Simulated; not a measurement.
## Geometry relaxation, with input and output: C2H8AlFO

The run: geometry relaxation of C2H8AlFO. Method and program: RKS PBE0-D4/def2-TZVP.

The geometry is a transition state displaced along its imaginary mode. The reaction was set up to form Al1–O6 and C2–H5 and to break Al1–C2 and H5–O6 (atoms counted from 1 in the order of the input); sticks are drawn by distance alone. Figures and captions count atoms from 1; the log counts them from 0 in places.

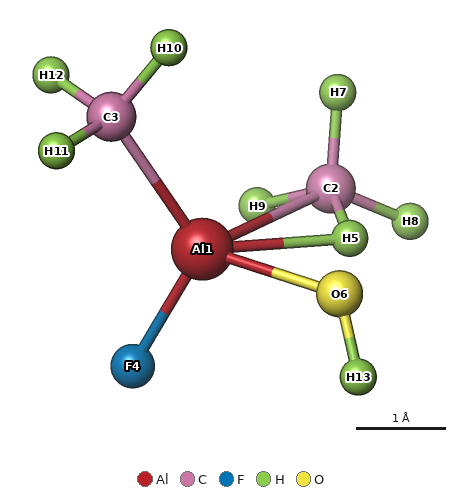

**Figure 1.** The structure as given in the input (ball-and-stick view, seen at a tilt; atoms are numbered from 1 in the order of the input). Sticks mark near contacts. Bond lengths as drawn: Al–C 1.94 to 2.22 Å, Al–F 1.67 Å, Al–H 1.76 Å, Al–O 1.80 Å, C–H 1.09 to 1.13 Å and H–O 0.96 Å.

The input
```yaml
crystal:
  periodic: [false, false, false]
  atoms:
    - {symbol: Al, position_ang: [-0.712668, -0.111184, 0.099547]}
    - {symbol: C, position_ang: [1.353081, -0.197146, 0.900448]}
    - {symbol: C, position_ang: [-0.716467, -0.219223, -1.837761]}
    - {symbol: F, position_ang: [-1.596288, -1.198957, 1.001099]}
    - {symbol: H, position_ang: [0.582682, 0.608876, 1.051907]}
    - {symbol: O, position_ang: [-0.631054, 1.483210, 0.926416]}
    - {symbol: H, position_ang: [2.013453, -0.001967, 0.058116]}
    - {symbol: H, position_ang: [1.891358, 0.014951, 1.833914]}
    - {symbol: H, position_ang: [1.192562, -1.307809, 0.941685]}
    - {symbol: H, position_ang: [-0.110072, 0.569865, -2.291552]}
    - {symbol: H, position_ang: [-1.748357, -0.067582, -2.176515]}
    - {symbol: H, position_ang: [-0.387172, -1.177671, -2.244076]}
    - {symbol: H, position_ang: [-1.131058, 1.604638, 1.736670]}
basis:
  gaussian: {orbitals: def2-TZVP}
hamiltonian: {xc: pbe0, dispersion: d4}
relax: {f_tol: 0.005, max_steps: 200}
```

Run as:
```bash
dft run in.yaml --threads 8 --pin off --events-out ev --progress --plain --max-ram 19148MiB
```

Log
```
Functional definition: PBE0
  name "PBE0"
  cite "Adamo & Barone, J. Chem. Phys. 110, 6158 (1999) doi:10.1063/1.478522"
  cite "Perdew, Burke & Ernzerhof, Phys. Rev. Lett. 77, 3865 (1996) doi:10.1103/PhysRevLett.77.3865"
  parent pbe
  parameter a = 0.25
  parameter kappa = 0.804
  parameter beta = 0.06672455060314922
  exchange = (1 - a)*pbe_x(kappa = kappa, mu = beta*pi^2/3) + a*exact_x
  correlation = pbe_c(beta = beta)
1298 factors; their error is unknown
mean field evaluation 1: about -13546.7871 eV, gradient 8.8e1 eV
mean field evaluation 2: about -13537.0990 eV, gradient 1.1e2 eV
mean field evaluation 4: about -13561.0013 eV, gradient 4.3e0 eV
mean field evaluation 8: about -13561.0422 eV, gradient 8.5e-2 eV
mean field evaluation 16: about -13561.0595 eV, gradient 5.1e-5 eV
mean field -13561.05946877 eV, -498.3597434609 hartree, gradient 5.1e-5 eV, S^2 0.000000; 0 other end points of the search recorded, 0 dependent functions left out
the calculation of the forces begins
reference -13561.05950328 eV, -498.3597447292 hartree; 25, 25 occupied and 184, 184 virtual orbitals, 1298 factors
relax step   1: F+E_penalty+E_count = -13561.24695147 eV  Δ(F+E_penalty+E_count) = +0.000e0 eV  max|allowed force component| = 1.739e0 eV/Å  Δτ_max = 0.0000 Å  (27 SCF iters, accepted)
these checks for a lower state are left out or cut short: starts, cluster_reference, orbital_swaps, neighbouring_geometries, increment
1298 factors; their error is unknown
mean field -13561.40189024 eV, -498.3723272180 hartree, gradient 9.7e-6 eV, S^2 0.000000; 0 other end points of the search recorded, 0 dependent functions left out
[... from here on the field's lines of each further geometry are left out, up to the last ...]
relax step   2: F+E_penalty+E_count = -13561.58942326 eV  Δ(F+E_penalty+E_count) = -3.425e-1 eV  max|allowed force component| = 1.128e0 eV/Å  Δτ_max = 0.1746 Å  (30 SCF iters, accepted)
relax step   3: F+E_penalty+E_count = -13561.94252921 eV  Δ(F+E_penalty+E_count) = -3.531e-1 eV  max|allowed force component| = 8.204e-1 eV/Å  Δτ_max = 0.2000 Å  (36 SCF iters, accepted)
relax step   4: F+E_penalty+E_count = -13562.14640471 eV  Δ(F+E_penalty+E_count) = -2.039e-1 eV  max|allowed force component| = 5.244e-1 eV/Å  Δτ_max = 0.1948 Å  (29 SCF iters, accepted)
relax step   5: F+E_penalty+E_count = -13562.19049358 eV  Δ(F+E_penalty+E_count) = -4.409e-2 eV  max|allowed force component| = 4.043e-1 eV/Å  Δτ_max = 0.2000 Å  (29 SCF iters, accepted)
relax step   6: F+E_penalty+E_count = -13562.17790651 eV  Δ(F+E_penalty+E_count) = +1.259e-2 eV  max|allowed force component| = 4.839e-1 eV/Å  Δτ_max = 0.2000 Å  (29 SCF iters, rejected (line search))
relax step   7: F+E_penalty+E_count = -13562.21635609 eV  Δ(F+E_penalty+E_count) = -2.586e-2 eV  max|allowed force component| = 1.637e-1 eV/Å  Δτ_max = 0.0963 Å  (30 SCF iters, accepted)
relax step   8: F+E_penalty+E_count = -13562.21931368 eV  Δ(F+E_penalty+E_count) = -2.958e-3 eV  max|allowed force component| = 1.300e-1 eV/Å  Δτ_max = 0.0240 Å  (31 SCF iters, accepted)
relax step   9: F+E_penalty+E_count = -13562.22418129 eV  Δ(F+E_penalty+E_count) = -4.868e-3 eV  max|allowed force component| = 8.534e-2 eV/Å  Δτ_max = 0.0626 Å  (30 SCF iters, accepted)
relax step  10: F+E_penalty+E_count = -13562.22451410 eV  Δ(F+E_penalty+E_count) = -3.328e-4 eV  max|allowed force component| = 2.910e-1 eV/Å  Δτ_max = 0.0448 Å  (30 SCF iters, accepted)
relax step  11: F+E_penalty+E_count = -13562.22577824 eV  Δ(F+E_penalty+E_count) = -1.264e-3 eV  max|allowed force component| = 8.398e-2 eV/Å  Δτ_max = 0.0240 Å  (31 SCF iters, accepted)
relax step  12: F+E_penalty+E_count = -13562.22662031 eV  Δ(F+E_penalty+E_count) = -8.421e-4 eV  max|allowed force component| = 2.024e-2 eV/Å  Δτ_max = 0.0380 Å  (31 SCF iters, accepted)
relax step  13: F+E_penalty+E_count = -13562.22698507 eV  Δ(F+E_penalty+E_count) = -3.648e-4 eV  max|allowed force component| = 8.602e-2 eV/Å  Δτ_max = 0.0803 Å  (30 SCF iters, accepted)
relax step  14: F+E_penalty+E_count = -13562.22733936 eV  Δ(F+E_penalty+E_count) = -3.543e-4 eV  max|allowed force component| = 1.831e-2 eV/Å  Δτ_max = 0.0089 Å  (32 SCF iters, accepted)
relax step  15: F+E_penalty+E_count = -13562.22744129 eV  Δ(F+E_penalty+E_count) = -1.019e-4 eV  max|allowed force component| = 5.759e-3 eV/Å  Δτ_max = 0.0114 Å  (31 SCF iters, accepted)
relax step  16: F+E_penalty+E_count = -13562.22751746 eV  Δ(F+E_penalty+E_count) = -7.617e-5 eV  max|allowed force component| = 1.132e-2 eV/Å  Δτ_max = 0.0305 Å  (30 SCF iters, accepted)
relax step  17: F+E_penalty+E_count = -13562.22753388 eV  Δ(F+E_penalty+E_count) = -1.641e-5 eV  max|allowed force component| = 5.474e-3 eV/Å  Δτ_max = 0.0078 Å  (32 SCF iters, accepted)
the calculation of the forces begins
reference -13562.04649597 eV, -498.3960160416 hartree; 25, 25 occupied and 184, 184 virtual orbitals, 1298 factors
relax step  18: F+E_penalty+E_count = -13562.22754275 eV  Δ(F+E_penalty+E_count) = -8.871e-6 eV  max|allowed force component| = 3.167e-3 eV/Å  Δτ_max = 0.0043 Å  (32 SCF iters, accepted)
```

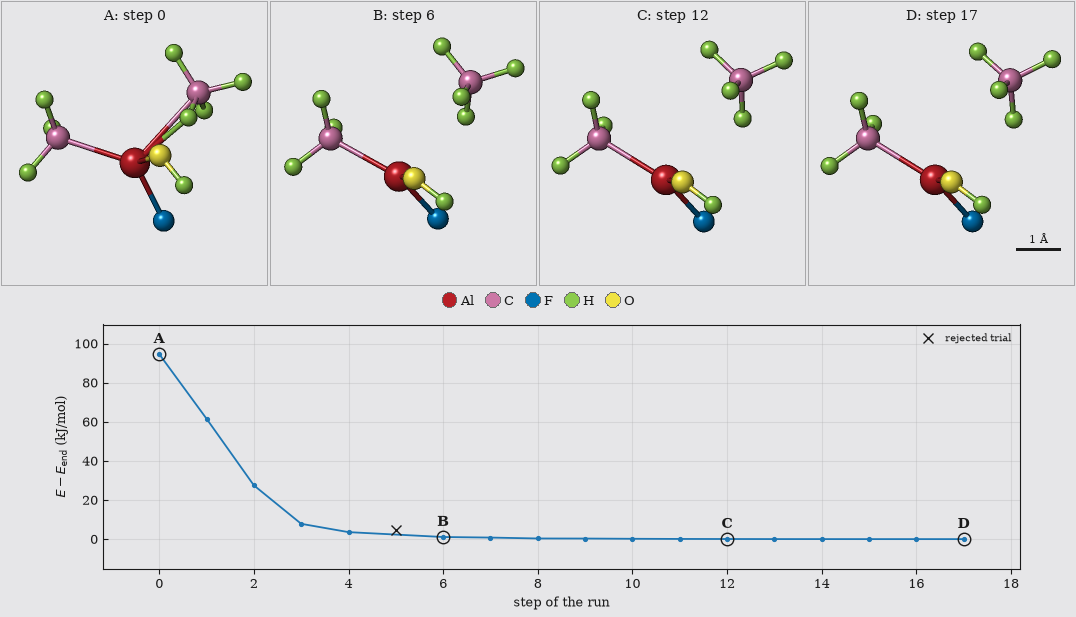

**Figure 2.** Frames of the relaxation (ball-and-stick view, seen at a tilt) above the curves, on which the letters mark them (the first geometry is step 0 here and step 1 in the log).

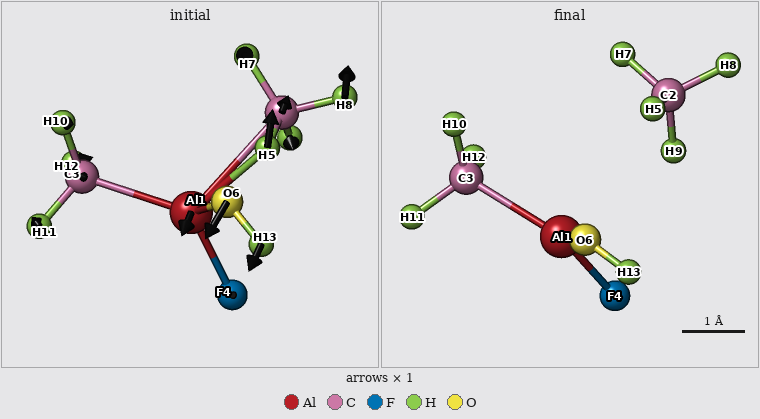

**Figure 3.** Before (left) and after (right) the relaxation, at one scale (ball-and-stick view, seen at a tilt). The black arrows give the displacements, at true length. O6 moves most after the best rigid fit: 0.74 Å. By element the largest moves are O 0.74 Å, H 0.69 Å, Al 0.48 Å, C 0.34 Å, F 0.09 Å. Among the contacts that change: Al1–H5 1.762 → 2.593 Å, Al1–C2 2.217 → 2.963 Å, Al1–O6 1.798 → 1.694 Å, C2–H5 1.125 → 1.094 Å. Bonds break: Al1–C2 (2.22 → 2.96 Å), Al1–H5 (1.76 → 2.59 Å). Among the angles that change: H5–C2–H9 127.3° → 111.8°, H5–C2–H8 94.8° → 107.7°, F4–Al1–O6 110.7° → 117.9°. After 17 geometry steps the energy has fallen by 94.6 kJ/mol. Largest force component: 1.7 eV/Å at the start, 0.0032 eV/Å at the end. The line search rejected the trial step at point 5 (counted from 0) and went back. (Atoms are counted from 1 in the order of the input.)

```
1298 factors; their error is unknown
mean field -13562.04646009 eV, -498.3960147231 hartree, gradient 4.7e-5 eV, S^2 0.000000; 1 other end points of the search recorded, 0 dependent functions left out
the calculation of the forces begins
reference -13562.04649597 eV, -498.3960160416 hartree; 25, 25 occupied and 184, 184 virtual orbitals, 1298 factors
Total energy: -13562.22757862 eV, -498.4026707064 hartree
Atom 0 at    -1.169736     0.047534     0.119774 Å, force     0.002887     0.001023    -0.002160 eV/Å
Atom 1 at     1.673164    -0.287634     0.885305 Å, force    -0.000126     0.003167    -0.000216 eV/Å
Atom 2 at    -0.720578    -0.130164    -1.749418 Å, force    -0.000143     0.000554    -0.001185 eV/Å
Atom 3 at    -1.588258    -1.277161     1.024207 Å, force    -0.000726     0.000542     0.000652 eV/Å
Atom 4 at     1.206431     0.700918     0.926050 Å, force     0.000754    -0.002220    -0.000832 eV/Å
Atom 5 at    -1.354119     1.577700     0.821589 Å, force    -0.000759    -0.001090     0.000552 eV/Å
Atom 6 at     2.096417    -0.455508    -0.103607 Å, force    -0.000540     0.000001    -0.000244 eV/Å
Atom 7 at     2.463864    -0.312134     1.634734 Å, force     0.000065    -0.000609     0.001253 eV/Å
Atom 8 at     0.961795    -1.082614     1.125370 Å, force    -0.000065    -0.000764    -0.000098 eV/Å
Atom 9 at    -0.090421     0.696685    -2.085340 Å, force    -0.001039    -0.000716     0.001139 eV/Å
Atom 10 at    -1.624897    -0.120587    -2.365459 Å, force     0.000619    -0.000820     0.000224 eV/Å
Atom 11 at    -0.199834    -1.068754    -1.952300 Å, force    -0.000633     0.000590     0.000415 eV/Å
Atom 12 at    -1.653829     1.711721     1.718993 Å, force    -0.000295     0.000344     0.000502 eV/Å
Dipole moment:     0.216318     0.082226     0.011444 e Å
```

Trajectory as extended XYZ (Å, eV, eV/Å), 8 of the 18 frames kept, from step=1 to step=18
```
13
Properties=species:S:1:pos:R:3:forces:R:3 step=1 energy=-13561.24695
Al   -0.7127   -0.1112    0.0995   -0.8103   0.6643   0.2177
C     1.3531   -0.1971    0.9004    1.7139  -1.7392   0.2445
C    -0.7165   -0.2192   -1.8378    0.0461   0.0655   0.0878
F    -1.5963   -1.1990    1.0011    0.1583  -0.0302  -0.0864
H     0.5827    0.6089    1.0519    0.4162  -0.0369   0.2211
O    -0.6311    1.4832    0.9264   -1.2800   0.1270  -0.3753
H     2.0135   -0.0020    0.0581    0.0426   0.1632  -0.0168
H     1.8914    0.0150    1.8339    0.1211  -0.1181  -0.1793
H     1.1926   -1.3078    0.9417   -0.3597   0.8897  -0.0180
H    -0.1101    0.5699   -2.2916   -0.0052  -0.0225   0.0094
H    -1.7484   -0.0676   -2.1765    0.0387  -0.0048   0.0041
H    -0.3872   -1.1777   -2.2441    0.0221  -0.0290   0.0473
H    -1.1311    1.6046    1.7367   -0.1037   0.0709  -0.1562
13
Properties=species:S:1:pos:R:3:forces:R:3 step=3 energy=-13561.94253
Al   -0.8480   -0.0294    0.1897   -0.4571  -0.7979  -0.6432
C     1.4766   -0.2327    0.8573    0.3266  -0.0746   0.3316
C    -0.6952   -0.1688   -1.7377   -0.0273  -0.1753  -0.0954
F    -1.5410   -1.2712    1.0673    0.1743   0.1565  -0.1106
H     0.7832    0.6235    1.0261    0.6036  -0.3486  -0.0169
O    -0.8757    1.5014    0.8801   -0.2567   0.8204   0.0134
H     2.0752   -0.0742   -0.0380   -0.0438  -0.0028   0.0236
H     2.1110   -0.1948    1.7504   -0.0224  -0.0885  -0.1747
H     1.0366   -1.2434    0.8469   -0.0414   0.2572  -0.0326
H    -0.0395    0.5788   -2.1924    0.0555  -0.0109   0.1293
H    -1.6791   -0.0274   -2.2051    0.0465  -0.0546   0.1150
H    -0.3442   -1.1603   -2.0406    0.0003   0.0330  -0.0638
H    -1.4598    1.6985    1.5958   -0.3581   0.2861   0.5244
13
Properties=species:S:1:pos:R:3:forces:R:3 step=6 energy=-13562.17791 accepted=F
Al   -1.1792    0.0825    0.1254    0.4839  -0.3768   0.2380
C     1.6039   -0.2762    0.8447   -0.0280  -0.1975   0.0101
C    -0.6976   -0.1671   -1.7359   -0.2756   0.0781  -0.0445
F    -1.4715   -1.2386    1.1029   -0.1738   0.2153  -0.2013
H     1.0190    0.6487    0.9024    0.0629  -0.0247   0.0372
O    -1.2974    1.6132    0.8472   -0.2208   0.0250   0.1969
H     2.1931   -0.2687   -0.0714    0.0236   0.0007   0.0457
H     2.2529   -0.3106    1.7200    0.0323   0.0432  -0.0425
H     0.9734   -1.1741    0.8689    0.0787   0.1932  -0.0170
H    -0.0164    0.6119   -2.0891   -0.0578   0.0224   0.0474
H    -1.6096   -0.1004   -2.3401    0.0763   0.0107  -0.1119
H    -0.2432   -1.1385   -1.9507   -0.0540   0.0321   0.1570
H    -1.5272    1.7179    1.7756    0.0523  -0.0216  -0.3153
13
Properties=species:S:1:pos:R:3:forces:R:3 step=8 energy=-13562.21931
Al   -1.0949    0.0544    0.1346   -0.0578  -0.1300   0.0223
C     1.6346   -0.2718    0.8779    0.0099  -0.0575  -0.0198
C    -0.7293   -0.1625   -1.7500   -0.0153   0.0196   0.0064
F    -1.5057   -1.2517    1.0790    0.0081   0.0877  -0.0690
H     1.0817    0.6668    0.9867    0.0029   0.0237   0.0105
O    -1.2898    1.5983    0.8076    0.0055  -0.0132  -0.0393
H     2.2078   -0.2457   -0.0471    0.0090  -0.0105   0.0137
H     2.3009   -0.3537    1.7360    0.0157  -0.0014  -0.0085
H     0.9811   -1.1502    0.8842    0.0319   0.0460   0.0069
H    -0.0522    0.6118   -2.1192   -0.0022  -0.0063   0.0066
H    -1.6581   -0.0771   -2.3233    0.0129  -0.0044  -0.0032
H    -0.2963   -1.1395   -1.9754    0.0048   0.0025   0.0075
H    -1.5799    1.7208    1.7090   -0.0254   0.0438   0.0660
13
Properties=species:S:1:pos:R:3:forces:R:3 step=11 energy=-13562.22578
Al   -1.1673    0.0499    0.1220   -0.0035  -0.0085   0.0004
C     1.6876   -0.2762    0.8857   -0.0126   0.0175  -0.0093
C    -0.7439   -0.1500   -1.7520    0.0033   0.0100   0.0063
F    -1.5728   -1.2647    1.0489    0.0074   0.0239  -0.0167
H     1.1778    0.6907    0.9511    0.0035  -0.0280  -0.0038
O    -1.3506    1.5886    0.8098   -0.0183  -0.0294   0.0840
H     2.2224   -0.3410   -0.0611   -0.0124  -0.0072   0.0247
H     2.3893   -0.3358    1.7176    0.0019  -0.0044  -0.0147
H     0.9922   -1.1160    0.9765    0.0129   0.0223  -0.0001
H    -0.0582    0.6312   -2.0892   -0.0079  -0.0011   0.0045
H    -1.6501   -0.0693   -2.3602    0.0065  -0.0023   0.0021
H    -0.2931   -1.1219   -1.9653   -0.0021   0.0007   0.0058
H    -1.6333    1.7145    1.7160    0.0214   0.0066  -0.0831
13
Properties=species:S:1:pos:R:3:forces:R:3 step=13 energy=-13562.22698
Al   -1.1711    0.0463    0.1232    0.0057   0.0166   0.0136
C     1.6768   -0.2822    0.8799    0.0244  -0.0522  -0.0207
C    -0.7239   -0.1387   -1.7455   -0.0002  -0.0057  -0.0114
F    -1.5873   -1.2732    1.0353   -0.0044  -0.0159   0.0014
H     1.1923    0.6973    0.9382   -0.0008  -0.0107  -0.0055
O    -1.3547    1.5780    0.8217    0.0085   0.0051  -0.0347
H     2.1347   -0.4087   -0.1027   -0.0366   0.0091   0.0860
H     2.4436   -0.3179    1.6559   -0.0421  -0.0080  -0.0499
H     0.9712   -1.0992    1.0690    0.0538   0.0611  -0.0090
H    -0.0627    0.6658   -2.0763   -0.0049  -0.0022   0.0028
H    -1.6255   -0.0925   -2.3642    0.0067  -0.0009   0.0037
H    -0.2371   -1.0950   -1.9512   -0.0037   0.0091   0.0020
H    -1.6564    1.7199    1.7167   -0.0063  -0.0054   0.0216
13
Properties=species:S:1:pos:R:3:forces:R:3 step=16 energy=-13562.22752
Al   -1.1684    0.0473    0.1214   -0.0002   0.0015  -0.0113
C     1.6735   -0.2868    0.8842    0.0011  -0.0050   0.0018
C    -0.7204   -0.1321   -1.7481   -0.0014   0.0007  -0.0024
F    -1.5866   -1.2771    1.0262   -0.0006  -0.0003   0.0052
H     1.2025    0.6993    0.9320   -0.0015   0.0028  -0.0012
O    -1.3556    1.5786    0.8199   -0.0015  -0.0012   0.0099
H     2.0997   -0.4445   -0.1053   -0.0016  -0.0002   0.0058
H     2.4623   -0.3138    1.6358   -0.0032  -0.0016  -0.0045
H     0.9649   -1.0870    1.1160    0.0049   0.0040  -0.0017
H    -0.0824    0.6897   -2.0823   -0.0029  -0.0045   0.0002
H    -1.6247   -0.1126   -2.3642    0.0061  -0.0005   0.0036
H    -0.2086   -1.0754   -1.9524   -0.0012   0.0050   0.0005
H    -1.6564    1.7145    1.7168    0.0021  -0.0007  -0.0058
13
Properties=species:S:1:pos:R:3:forces:R:3 step=18 energy=-13562.22754
Al   -1.1697    0.0475    0.1198    0.0029   0.0010  -0.0022
C     1.6732   -0.2876    0.8853   -0.0001   0.0032  -0.0002
C    -0.7206   -0.1302   -1.7494   -0.0001   0.0006  -0.0012
F    -1.5883   -1.2772    1.0242   -0.0007   0.0005   0.0007
H     1.2064    0.7009    0.9261    0.0008  -0.0022  -0.0008
O    -1.3541    1.5777    0.8216   -0.0008  -0.0011   0.0006
H     2.0964   -0.4555   -0.1036   -0.0005   0.0000  -0.0002
H     2.4639   -0.3121    1.6347    0.0001  -0.0006   0.0013
H     0.9618   -1.0826    1.1254   -0.0001  -0.0008  -0.0001
H    -0.0904    0.6967   -2.0853   -0.0010  -0.0007   0.0011
H    -1.6249   -0.1206   -2.3655    0.0006  -0.0008   0.0002
H    -0.1998   -1.0688   -1.9523   -0.0006   0.0006   0.0004
H    -1.6538    1.7117    1.7190   -0.0003   0.0003   0.0005
```

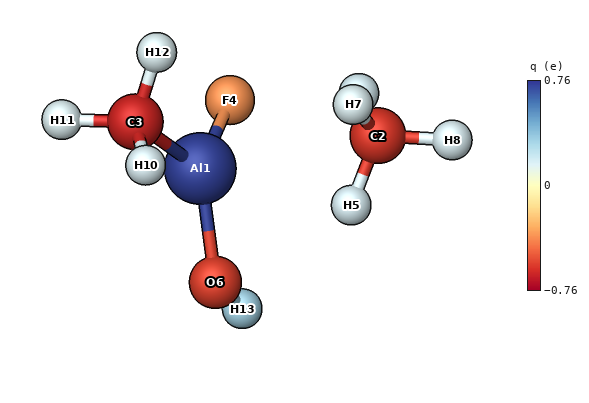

**Figure 4.** Mulliken charges, as the colour of each atom (ball-and-stick view, seen at a tilt; atoms are numbered from 1 in the order of the input). By element: Al +0.72, C −0.63 to −0.58, F −0.36, H +0.15 to +0.32 and O −0.56 e.

Summary

| quantity | value |
| --- | --- |
| outcome | converged |
| total energy | −13562.2276 eV |
| mean-field energy | −13562.0465 eV |
| dispersion energy | −0.1811 eV |
| SCF solution under orbital rotations | stable |
| largest force (length of the vector) at the end | 0.004 eV/Å |
| dipole moment | 1.11 D |
| hardware | 8 threads of Arm Neoverse V1, 23 GiB of memory available, shared host |
| wall time | 38 s (CPU time 4.3 min) |
| peak memory | 0.57 GiB |
